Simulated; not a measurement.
# Magnetic transition of AgCrO₂ from computed couplings

AgCrO₂ (space group R3̄m, No. 166), a = 2.985 Å and c = 18.510 Å. Exchange couplings were computed with PBEsol+U (a plane-wave cutoff of 420 eV and 5 × 10 × 10 k-points for the magnetic cell of 8 atoms), with U = 3.5 eV on Cr d, in the antiferromagnetic state. A classical Heisenberg model with these couplings (pairs out to 7.7 Å, 432 spins in a periodic cell) was then sampled by Monte Carlo. The order parameter is 1 when all spins follow the pattern of the state that the couplings come from.

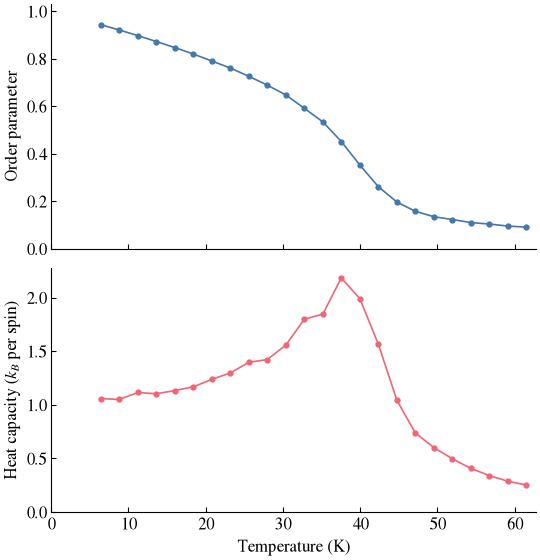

The heat capacity is highest at 38 K, and the order parameter falls through one half at 36 K. Mean-field theory with the same couplings gives 53 K, 42 % more: it leaves out fluctuations, and the small cell moves the peak down by a few per cent too. The heat capacity tends to about 1 k_B per spin at low temperature, as it must for classical spins; real, quantum spins freeze out and it goes to zero. Whether the real crystal orders in this way isn't compared here.

Run time: 18 min on 4 threads of Arm Neoverse V1, shared host (SCF, exchange couplings and bands, from a saved state, PBEsol+U, spin-polarised, CrAgO2, 8 atoms, k-mesh 5×10×10, cutoff 420 eV). The earlier runs whose files it reads are not counted.
